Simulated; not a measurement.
# Which axis? Three views of Cs₂CuBr₄

Cs₂CuBr₄ in the orthorhombic space group Pnma, a = 10.272 Å, b = 7.991 Å and c = 12.961 Å. The picture shows the structure after relaxing cell and atoms with r²SCAN.

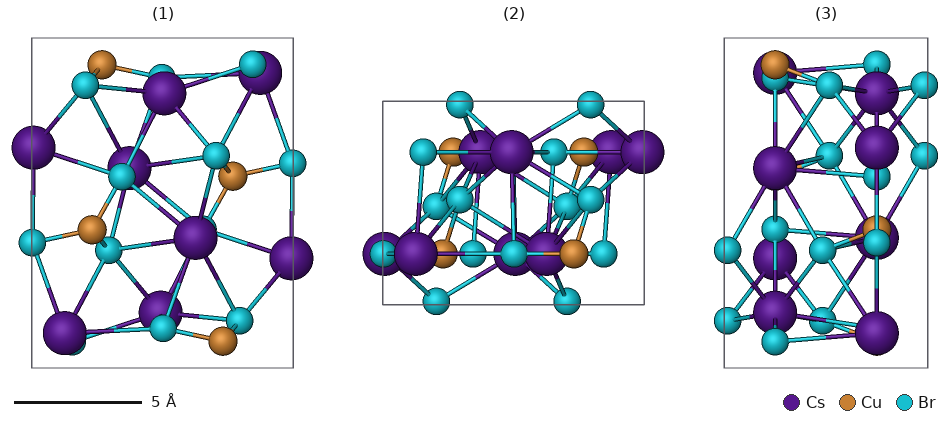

## Exercises

1. Panel (1) looks down which axis?
2. Panel (2) looks down which axis?
3. Panel (3) looks down which axis?

## Answers

1. Down b: its outline is spanned by a and c (10.27 by 12.96 Å), which the scale bar confirms.
2. Down c: its outline is spanned by a and b (10.27 by 7.99 Å), which the scale bar confirms.
3. Down a: its outline is spanned by b and c (7.99 by 12.96 Å), which the scale bar confirms.

The run (cell relaxation, r2SCAN, spin-polarised, Cs2CuBr4, 28 atoms, k-mesh 4×5×3, cutoff 500 eV) took 17 min on 4 threads of Intel Xeon Platinum 8259CL at 2.50GHz (Skylake/Cascade Lake), shared host.
